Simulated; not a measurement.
Consider CsNdS2 (R-3m).

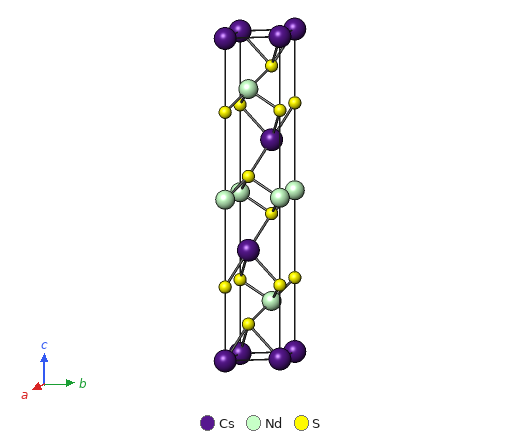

The structure (caesium purple, neodymium light green, sulfur yellow). Bonds to atoms that aren't drawn are left out. Some periodic images of atoms are drawn too.

Symmetry: R-3m, No. 166, trigonal system. Conventional cell: a = 4.232 Å, b = 4.232 Å, c = 24.343 Å, α = 90.00°, β = 90.00°, γ = 120.00°. Cs has 6 S at 3.52 Å nearest. Nd has 6 S at 2.88 Å nearest. Nearest to S lie 3 Nd at 2.88 Å and 3 Cs at 3.52 Å. Farther neighbours and most contacts between anions are not listed.

```
Cs Nd S
1.0
    -6.67978   -3.68724    3.68724
    -3.68724   -6.67978    3.68724
    -3.68724   -3.68724    6.67978
Cs Nd S
1 1 2
Direct
  0.00000 0.00000 0.00000
  0.50000 0.50000 0.50000
  0.77103 0.77103 0.77103
  0.22897 0.22897 0.22897
```

The cell and positions are those that the Materials Project relaxed with its own functionals (PBE, PBE+U or r2SCAN), kept fixed. Spin-orbit coupling is left out unless a run names it. PAW set soft_2, made with PBE.

A constrained-RPA run (non-magnetic LDA; Nd f, bands v2 to c5, 4×4×4 mesh, medium accuracy) builds 7 functions on bands 0.50 eV wide, with 3.0 electrons in the window. The bare on-site interaction is 24.7 eV and the bare J 0.66 eV.

What U and J survive the screening?

On the Nd f shell, U = 4.30 eV (17 % of the bare value), U′ = 3.24 eV, J = 0.51 eV.

The parent state is non-magnetic and the interaction static (zero frequency); U depends on the window and the orbitals, so it belongs to this model alone.

Cost of the run (SCF and constrained RPA, LDA, CsNdS2, 4 atoms, k-mesh 8×8×8, cutoff 420 eV, screening k-mesh 4×4×4): 15 min of wall time on 4 threads of Arm Neoverse V1, shared host.

[Paths, hosts, dates, memory and timing lines, banners, echoed tables and standing remarks are left out of the program output.]

[Logs are printed without paths, hosts, clocks, repeated set-up lines and the standing remarks that a program may print on its own settings, such as how far it seeks lower states.]

[Runs of the session that timed out or met a known fault of the program may be left out.]

[Hosts, paths, dates, database ids (printed as entryN), source tags and the programs' standing remarks are cut or masked in the printed files.]
